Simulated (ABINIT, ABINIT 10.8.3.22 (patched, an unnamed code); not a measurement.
# Converging GW for AlN (P6_3mc) in ABINIT

What does each rung of G0W0 on AlN (P6_3mc) cost, and what does it buy?

Method: LDA and many-body steps on it, plane waves, in ABINIT 10.8.3.22 (patched build).

The database entry behind the starting cell differs from later determinations by our own check (inner coordinate u about 0.002 short), so it need not match the best structure at ambient conditions.

## 1. The starting structure

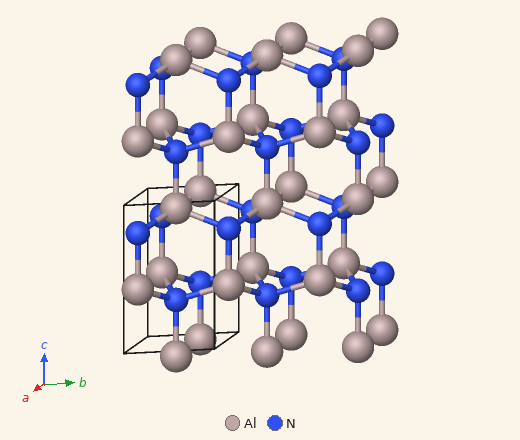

The cell as given, slightly off an axis (aluminium light grey, nitrogen blue). 2×3×2 cells are drawn. Some periodic images of atoms are drawn too.

The cell and positions come from the Crystallography Open Database and are kept as given unless a step says otherwise.

## 2. Empty states on the mesh, 3×3×2 mesh, 144 bands

This step: ABINIT 10.8.3.22 (patched build); DFT, LDA, plane waves, norm-conserving pseudopotentials.

The sums over transitions need many empty states on a uniform mesh; this step solves for them.

Contents of run.abi:

```
acell 3*1.0 Angstrom
rprim 
  3.113000000011 -0.000000000003 0.000000000000
  -1.556500000003 2.695937081992 0.000000000000
  0.000000000000 0.000000000000 4.981000000000
ntypat 2
znucl 13 7
natom 4
typat 1 1 2 2
xred 
  0.333333333333 0.666666666667 0.000000000000
  0.666666666667 0.333333333333 0.500000000000
  0.333333333333 0.666666666667 0.380000000000
  0.666666666667 0.333333333333 0.880000000000
pp_dirpath "pseudos"
pseudos "Al.upf, N.upf"
ecut 36
ngkpt 3 3 2
nshiftk 1
shiftk 0 0 0
kptopt 1
chksymbreak 0
iscf -2
irdden 1
istwfk *1
nband 144
nbdbuf 12
tolwfr 1e-09
nstep 60
prtvol 0
indata_prefix "in"
outdata_prefix "out"
tmpdata_prefix "tmp"
```

Run with:

```sh
abinit run.abi > log
```

Numbers of over 12 decimals in the logs are rounded to 6 here.

What it wrote:

```text
.Version 10.8.3.22 of ABINIT. v10.8.2 released Aug 2026.

 Symmetries : space group P6_3 m c (#186); Bravais hP (primitive hexag.)
[... echo of the input left out ...]
== DATASET  1 ==================================================================
-   mpi_nproc: 1, omp_nthreads: -1 (-1 if OMP is not activated)

--- !DatasetInfo
iteration_state: {dtset: 1, }
dimensions: {natom: 4, nkpt: 6, mband: 144, nsppol: 1, nspinor: 1, nspden: 1, mpw: 2934, }
cutoff_energies: {ecut:  36.0, pawecutdg:  -1.0, }
[...]
4.04115    4.05507    4.07066    4.07066    4.18779    4.18779    4.21880    4.24943
   4.31002    4.31803    4.31803    4.52845    4.52885    4.53282    4.61939    4.63761
 prteigrs : prtvol=0 or 1, do not print more k-points.

== END DATASET(S) ==============================================================
================================================================================

 -outvars: echo values of variables after computation  --------
            nband         144
             nkpt           6
          spgroup         186
 [... the other variables as echoed above ...]

 Calculation completed.
```

It took 62 s on 1 MPI rank of Arm Neoverse V2, shared host; peak memory 0.1 GiB.

Numbers from this step:

```yaml
gap: 4.255 eV
k_of_the_valence_top: 0, 0, 0
k_of_the_conduction_bottom: 0, 0, 0
least_direct_gap: 4.255 eV
k_points_computed: 6
lowest_point_of_the_top_converged_band_above_the_valence_top: 105.1091 eV
```

On this mesh the gap is 4.255 eV.

The density comes from a self-consistent run that is not shown.

## 3. Screening, 3×3×2 mesh, 23 bands, screening to 76.2 eV

The RPA dielectric matrix is built and inverted for each q.

This step: RPA screening on LDA, plane waves, norm-conserving pseudopotentials.

Edit run.abi of step 2 so:

```diff
@@ -22,10 +22,11 @@
 chksymbreak 0
-iscf -2
-irdden 1
 istwfk *1
-nband 144
-nbdbuf 12
-tolwfr 1e-09
-nstep 60
-prtvol 0
+occopt 1
+irdwfk 1
+optdriver 3
+nband 23
+ecuteps 2.8
+inclvkb 2
+awtr 1
+symchi 1
 indata_prefix "in"
```

Run with:

```sh
abinit run.abi > log
```

What it wrote:

```text
.Version 10.8.3.22 of ABINIT. v10.8.2 released Aug 2026.

 Symmetries : space group P6_3 m c (#186); Bravais hP (primitive hexag.)
[... echo of the input left out ...]
== DATASET  1 ==================================================================
-   mpi_nproc: 1, omp_nthreads: -1 (-1 if OMP is not activated)

--- !DatasetInfo
iteration_state: {dtset: 1, }
dimensions: {natom: 4, nkpt: 6, mband: 23, nsppol: 1, nspinor: 1, nspden: 1, mpw: 2934, }
cutoff_energies: {ecut:  36.0, pawecutdg:  -1.0, }
electrons: {nelect:   1.60000000E+01, charge:   0.00000000E+00, occopt:   1.00000000E+00, tsmear:   1.00000000E-02, }

 SCREENING: Calculation of the susceptibility and dielectric matrices

 Based on a program developped by R.W. Godby, V. Olevano, G. Onida, and L. Reining.
 Incorporated in ABINIT by V. Olevano, G.-M. Rignanese, and M. Torrent.
.Using double precision arithmetic ; gwpc =  8

[... cell and pseudopotentials left out ...]
--------------------------------------------------------------------------------

 ==== K-mesh for the wavefunctions ====
 Number of points in the irreducible wedge :     6
[... list of points left out ...]
 Together with 12 symmetry operations and time-reversal symmetry
 yields    18 points in the full Brillouin Zone.

 ==== Q-mesh for the screening function ====
 Number of points in the irreducible wedge :     6
[... list of points left out ...]
 Together with 12 symmetry operations and time-reversal symmetry
 yields    18 points in the full Brillouin Zone.

 setmesh: FFT mesh size selected  =    18x   18x   36
          total number of points  =        11664

 vcoul_init : cutoff-mode = AUXILIARY_FUNCTION
 q-points for optical limit:   1
     1)      0.000010    0.000020    0.000030

- screening: taking advantage of time-reversal symmetry
- Maximum band index for partially occupied states nbvw = 8
- Remaining bands to be divided among processors   nbcw = 15
- Number of bands treated by each node ~15

 Number of electrons calculated from density =   16.0000; Expected =   16.0000
 average of density, n =  0.056718
 r_s =    1.6146
 omega_plasma =   22.9728 [eV]

 calculating chi0 at frequencies [eV] :
  1    0.000000E+00    0.000000E+00
  2    0.000000E+00    2.297283E+01

--------------------------------------------------------------------------------
  q-point number  1        q = ( 0.000000, 0.000000, 0.000000) [r.l.u.]
--------------------------------------------------------------------------------
[... chi0 elements left out ...]
 For q-point:  0.000010 0.000020 0.000030
  dielectric constant =   5.1292
  dielectric constant without local fields =   5.4524

  Average fulfillment of the sum rule on Im[epsilon] for q-point    1 :     33.70  [%]
[... wings left out ...]
  q-point number  2        q = ( 0.333333, 0.000000, 0.000000) [r.l.u.]
--------------------------------------------------------------------------------
[... chi0 elements left out ...]
  Average fulfillment of the sum rule on Im[epsilon] for q-point    2 :     45.31  [%]

 [... 4 further q-points ...]
```

Run time: 3.2 s. Hardware: 1 MPI rank; peak memory 0.11 GiB.

This step gave:

| Property | Result |
| --- | --- |
| ε∞ with local fields, on this mesh, along the program's q direction | 5.129 |
| the same without local fields | 5.452 |
| plasma frequency | 22.97 eV |
| plane waves in the screening matrix | 67 |

Local fields lower ε∞ by 6 %. On a Γ-centred mesh this coarse the value itself is usually too large, while a short band sum pulls it down.

## 4. 23 bands, 76.2 eV

The self-energy is evaluated for the states that the input lists, and the levels follow from it, in one-shot runs by the linearised quasiparticle equation.

This step: G0W0 on LDA, plane waves, norm-conserving pseudopotentials.

Edit run.abi of step 3 so:

```diff
@@ -25,8 +25,15 @@
 irdwfk 1
-optdriver 3
+optdriver 4
 nband 23
+gwcalctyp 0
+ecutsigx 36
+symsigma 1
+nkptgw 1
+kptgw 
+  0.0000000000 0.0000000000 0.0000000000
+bdgw 
+  6 10
 ecuteps 2.8
-inclvkb 2
-awtr 1
-symchi 1
+irdscr 1
+ppmodel 1
 indata_prefix "in"
```

Run with:

```sh
abinit run.abi > log
```

What it wrote:

```text
.Version 10.8.3.22 of ABINIT. v10.8.2 released Aug 2026.

 Symmetries : space group P6_3 m c (#186); Bravais hP (primitive hexag.)
[... echo of the input left out ...]
== DATASET  1 ==================================================================
-   mpi_nproc: 1, omp_nthreads: -1 (-1 if OMP is not activated)

--- !DatasetInfo
iteration_state: {dtset: 1, }
dimensions: {natom: 4, nkpt: 6, mband: 23, nsppol: 1, nspinor: 1, nspden: 1, mpw: 2934, }
cutoff_energies: {ecut:  36.0, pawecutdg:  -1.0, }
electrons: {nelect:   1.60000000E+01, charge:   0.00000000E+00, occopt:   1.00000000E+00, tsmear:   1.00000000E-02, }

 SIGMA: Calculation of the GW corrections

 Based on a program developped by R.W. Godby, V. Olevano, G. Onida, and L. Reining.
 Incorporated in ABINIT by V. Olevano, G.-M. Rignanese, and M. Torrent.
.Using double precision arithmetic ; gwpc =  8

[... cell and pseudopotentials left out ...]
--------------------------------------------------------------------------------

 ==== K-mesh for the wavefunctions ====
 Number of points in the irreducible wedge :     6
[... list of points left out ...]
 Together with 12 symmetry operations and time-reversal symmetry
 yields    18 points in the full Brillouin Zone.

 ==== Q-mesh for screening function ====
 Number of points in the irreducible wedge :     6
[... list of points left out ...]
 Together with 12 symmetry operations and time-reversal symmetry
 yields    18 points in the full Brillouin Zone.

 vcoul_init : cutoff-mode = AUXILIARY_FUNCTION
 q-points for optical limit:   1
     1)      0.000010    0.000020    0.000030
 setmesh: FFT mesh size selected  =    27x   27x   54
          total number of points  =        39366

 Number of electrons calculated from density =   16.0000; Expected =   16.0000
 average of density, n =  0.056718
 r_s =    1.6146
 omega_plasma =   22.9728 [eV]

 === KS Band Gaps ===
  >>>> For spin  1
   Minimum direct gap =   4.2550 [eV], located at k-point      :   0.0000  0.0000  0.0000
   Fundamental gap    =   4.2550 [eV], Top of valence bands at :   0.0000  0.0000  0.0000
                                       Bottom of conduction at :   0.0000  0.0000  0.0000
 SIGMA fundamental parameters:
 PLASMON POLE MODEL  1
 number of plane-waves for SigmaX                 2863
 number of plane-waves for SigmaC and W             67
 number of plane-waves for wavefunctions          2863
 number of bands                                    23
 number of independent spin polarizations            1
 number of spinorial components                      1
 number of k-points in IBZ                           6
 number of q-points in IBZ                           6
 number of symmetry operations                      12
 number of k-points in BZ                           18
 number of q-points in BZ                           18
 number of frequencies for dSigma/dE                 9
 frequency step for dSigma/dE [eV]                0.25
 number of omega for Sigma on real axis              0
 max omega for Sigma on real axis  [eV]           0.00
 zcut for avoiding poles [eV]                     0.10

 EPSILON^-1 parameters (SCR file):
 dimension of the eps^-1 matrix on file             67
 dimension of the eps^-1 matrix used                67
 number of plane-waves for wavefunctions          2863
 number of bands                                    23
 number of q-points in IBZ                           6
 number of frequencies                               2
 number of real frequencies                          1
 number of imag frequencies                          1

 matrix elements of self-energy operator (all in [eV])

 Perturbative Calculation

--- !SelfEnergy_ee
iteration_state: {dtset: 1, }
kpoint     : [   0.000,    0.000,    0.000, ]
spin       : 1
KS_gap     :    4.255
QP_gap     :    5.575
Delta_QP_KS:    1.319
data: !SigmaeeData |
     Band     E0 <VxcDFT>   SigX SigC(E0)      Z dSigC/dE  Sig(E)    E-E0       E
        6   5.481 -16.826 -20.889   4.266   0.796  -0.256 -16.664   0.162   5.643
        7   5.481 -16.826 -20.889   4.266   0.796  -0.256 -16.664   0.162   5.643
        8   5.659 -16.916 -20.711   3.999   0.799  -0.252 -16.753   0.162   5.822
        9   9.914 -12.734  -7.790  -3.151   0.827  -0.210 -11.252   1.482  11.396
       10  12.222 -11.070  -5.601  -3.411   0.836  -0.197  -9.351   1.718  13.940

== END DATASET(S) ==============================================================
================================================================================

 -outvars: echo values of variables after computation  --------
           etotal      0.0000000000E+00
            nband          23
             nkpt           6
          spgroup         186
 [... the other variables as echoed above ...]

 Calculation completed.
```

Elapsed: 1.9 s, on 1 MPI rank; peak memory 0.11 GiB.

This step gave:

| Property | Result |
| --- | --- |
| G0W0 gap on the points computed | 5.574 eV |
| starting gap on the mesh | 4.255 eV |
| k of the valence top | 0, 0, 0 |
| k of the conduction bottom | 0, 0, 0 |
| Z at the valence top | 0.799 |
| Z at the conduction bottom | 0.827 |
| least direct G0W0 gap on the computed points | 5.574 eV |

The gap on the mesh goes from 4.26 eV to 5.57 eV, a correction of +1.32 eV.

## 5. Screening, 3×3×2 mesh, 58 bands, screening to 141.5 eV

This step: RPA screening on LDA, plane waves, norm-conserving pseudopotentials.

Edit run.abi of step 4 so:

```diff
@@ -25,15 +25,8 @@
 irdwfk 1
-optdriver 4
-nband 23
-gwcalctyp 0
-ecutsigx 36
-symsigma 1
-nkptgw 1
-kptgw 
-  0.0000000000 0.0000000000 0.0000000000
-bdgw 
-  6 10
-ecuteps 2.8
-irdscr 1
-ppmodel 1
+optdriver 3
+nband 58
+ecuteps 5.2
+inclvkb 2
+awtr 1
+symchi 1
 indata_prefix "in"
```

Run with:

```sh
abinit run.abi > log
```

What it wrote:

```text
.Version 10.8.3.22 of ABINIT. v10.8.2 released Aug 2026.

 Symmetries : space group P6_3 m c (#186); Bravais hP (primitive hexag.)
[... echo of the input left out ...]
== DATASET  1 ==================================================================
-   mpi_nproc: 1, omp_nthreads: -1 (-1 if OMP is not activated)

--- !DatasetInfo
iteration_state: {dtset: 1, }
dimensions: {natom: 4, nkpt: 6, mband: 58, nsppol: 1, nspinor: 1, nspden: 1, mpw: 2934, }
cutoff_energies: {ecut:  36.0, pawecutdg:  -1.0, }
electrons: {nelect:   1.60000000E+01, charge:   0.00000000E+00, occopt:   1.00000000E+00, tsmear:   1.00000000E-02, }

 SCREENING: Calculation of the susceptibility and dielectric matrices

 Based on a program developped by R.W. Godby, V. Olevano, G. Onida, and L. Reining.
 Incorporated in ABINIT by V. Olevano, G.-M. Rignanese, and M. Torrent.
.Using double precision arithmetic ; gwpc =  8

[... cell and pseudopotentials left out ...]
--------------------------------------------------------------------------------

 ==== K-mesh for the wavefunctions ====
 Number of points in the irreducible wedge :     6
[... list of points left out ...]
 Together with 12 symmetry operations and time-reversal symmetry
 yields    18 points in the full Brillouin Zone.

 ==== Q-mesh for the screening function ====
 Number of points in the irreducible wedge :     6
[... list of points left out ...]
 Together with 12 symmetry operations and time-reversal symmetry
 yields    18 points in the full Brillouin Zone.

 setmesh: FFT mesh size selected  =    20x   20x   36
          total number of points  =        14400

 vcoul_init : cutoff-mode = AUXILIARY_FUNCTION
 q-points for optical limit:   1
     1)      0.000010    0.000020    0.000030

- screening: taking advantage of time-reversal symmetry
- Maximum band index for partially occupied states nbvw = 8
- Remaining bands to be divided among processors   nbcw = 50
- Number of bands treated by each node ~50

 Number of electrons calculated from density =   16.0000; Expected =   16.0000
 average of density, n =  0.056718
 r_s =    1.6146
 omega_plasma =   22.9728 [eV]

 calculating chi0 at frequencies [eV] :
  1    0.000000E+00    0.000000E+00
  2    0.000000E+00    2.297283E+01

--------------------------------------------------------------------------------
  q-point number  1        q = ( 0.000000, 0.000000, 0.000000) [r.l.u.]
--------------------------------------------------------------------------------
[... chi0 elements left out ...]
 For q-point:  0.000010 0.000020 0.000030
  dielectric constant =   5.0476
  dielectric constant without local fields =   5.5210

  Average fulfillment of the sum rule on Im[epsilon] for q-point    1 :     64.61  [%]
[... wings left out ...]
  q-point number  2        q = ( 0.333333, 0.000000, 0.000000) [r.l.u.]
--------------------------------------------------------------------------------
[... chi0 elements left out ...]
  Average fulfillment of the sum rule on Im[epsilon] for q-point    2 :     72.34  [%]

 [... 4 further q-points ...]
```

Run time: 8.5 s. Hardware: 1 MPI rank; peak memory 0.15 GiB.

Numbers from this step:

```yaml
eps_infinity_with_local_fields_on_this_mesh_along_the_program_s_q_direction: 5.048
the_same_without_local_fields: 5.521
plasma_frequency: 22.97 eV
plane_waves_in_the_screening_matrix: 147
```

(Part 1 of 2 ends here.)

[Paths, hosts, dates, memory and timing lines, banners, echoed tables and standing remarks are left out of the program output.]

[Logs are printed without paths, hosts, clocks, repeated set-up lines and the standing remarks that a program may print on its own settings, such as how far it seeks lower states.]

[Runs of the session that timed out or met a known fault of the program may be left out.]

[Hosts, paths, dates, database ids (printed as entryN), source tags and the programs' standing remarks are cut or masked in the printed files.]

[G0W0 gaps are taken among the corrected bands and points alone; a level outside them can change the order at an edge.]

[Where the unnamed code stands beside ABINIT at settings called matched, ABINIT's density can come from a denser mesh and the files from another edition; pairs whose starting gaps differed by over 0.03 eV were left out, so agreement reads better than it is.]
